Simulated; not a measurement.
**Single-point calculation, with input and output: SiHCl2O (charge −1)**

- system: SiHCl2O, charge −1
- method: RHF-CCSD(T), frozen core/def2-TZVPPD

The geometry is a minimum found at another level. The geometry comes from this level: PBE0-D4/def2-TZVPD.

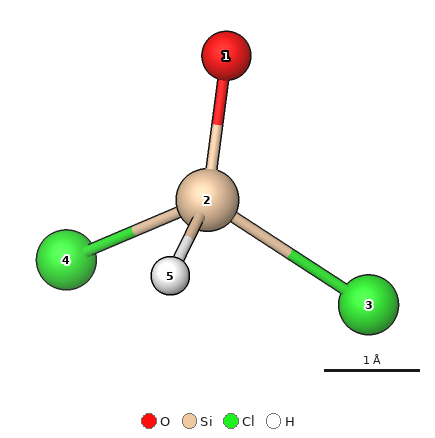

**Figure 1.** The structure (ball-and-stick view, seen at an oblique angle; atoms are numbered from 1 in the order of the input). Bond lengths as drawn: Cl–Si 2.13 Å, H–Si 1.49 Å and O–Si 1.54 Å.

**Key numbers**

| quantity | value |
| --- | --- |
| outcome | converged |
| total energy | −34952.0770 eV |
| mean-field energy | −34929.7026 eV |
| CCSD correlation | −21.4158 eV |
| (T) correction | −0.9586 eV |
| T1 diagnostic | 0.014 |
| SCF solution under orbital rotations | stable |
| hardware | 2 threads of Intel Xeon @ 2.80GHz, 23 GiB of memory available, shared host |
| wall time | 49 s (CPU time 96 s) |
| peak memory | 2.5 GiB |

**Input**
```yaml
crystal:
  periodic: [false, false, false]
  atoms:
    - {symbol: O, position_ang: [-0.000326, -0.707992, 1.602848]}
    - {symbol: Si, position_ang: [0.120124, -0.112091, 0.192784]}
    - {symbol: Cl, position_ang: [-0.448520, 1.936549, 0.007137]}
    - {symbol: Cl, position_ang: [-1.110568, -1.016998, -1.297628]}
    - {symbol: H, position_ang: [1.439290, -0.099457, -0.505131]}
basis:
  gaussian: {orbitals: "def2-TZVPPD.json"}
total_charge: -1
correlation: {method: ccsd_t}
```

Launched with:
```bash
dft run in.yaml --threads 2 --pin off --events-out ev --progress --plain --max-ram 4352MiB
```

**Output**
```
Functional definition: HF
  name "HF"
  cite "Fock, Z. Phys. 61, 126 (1930) doi:10.1007/BF01340294"
  parent pbe
  exchange = exact_x
  correlation = 0
1210 factors; integrals over basis functions are off by at most 9.5e-4 eV
mean field evaluation 1: about -34926.4124 eV, gradient 3.7e1 eV
mean field evaluation 2: about -34926.6171 eV, gradient 3.8e1 eV
mean field evaluation 4: about -34929.6455 eV, gradient 3.1e0 eV
mean field evaluation 8: about -34929.7020 eV, gradient 3.4e-1 eV
mean field evaluation 16: about -34929.7026 eV, gradient 1.9e-6 eV
mean field -34929.70261174 eV, -1283.6428947788 hartree, gradient 1.9e-6 eV, S^2 0.000000; 0 other end points of the search recorded, 0 dependent functions left out
16 core orbitals not correlated: weight in the atoms' cores, before any rotation towards them, 1.000 or more for the frozen orbitals, at most 0.000 for the correlated occupied ones
reference -34929.70261174 eV, -1283.6428947788 hartree; 13, 13 occupied and 178, 178 virtual orbitals, 1210 factors
second order -20.55114667 eV of doubles, -0.00000000 eV of singles
cycle   1  -20.81857044 eV  change   -2.7e-1 eV  update   1.1e-1
cycle   2  -21.28008652 eV  change   -4.6e-1 eV  update   3.9e-2
cycle   3  -21.42835272 eV  change   -1.5e-1 eV  update   2.0e-2
cycle   4  -21.42020151 eV  change    8.2e-3 eV  update   5.2e-3
cycle   5  -21.41512006 eV  change    5.1e-3 eV  update   2.5e-3
cycle   6  -21.41579241 eV  change   -6.7e-4 eV  update   9.0e-4
cycle   7  -21.41596890 eV  change   -1.8e-4 eV  update   3.8e-4
cycle   8  -21.41581064 eV  change    1.6e-4 eV  update   1.4e-4
cycle   9  -21.41579963 eV  change    1.1e-5 eV  update   5.1e-5
cycle  10  -21.41585661 eV  change   -5.7e-5 eV  update   2.2e-5
cycle  11  -21.41582295 eV  change    3.4e-5 eV  update   9.1e-6
cycle  12  -21.41581869 eV  change    4.3e-6 eV  update   3.8e-6
```

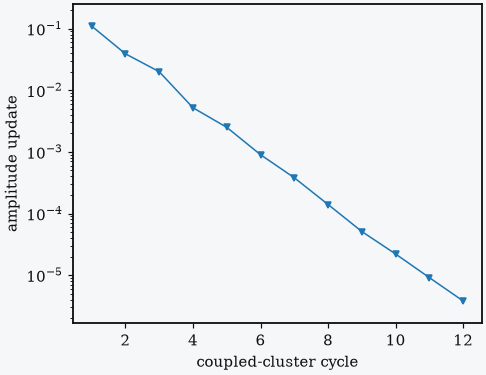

**Figure 2.** Convergence of the coupled-cluster equations: amplitude update against the coupled-cluster cycle. The residual falls at every step.

```
perturbative correction -0.95861894 eV, -0.0352285964 hartree
Total energy: -34952.07704938 eV, -1284.4651401958 hartree
```
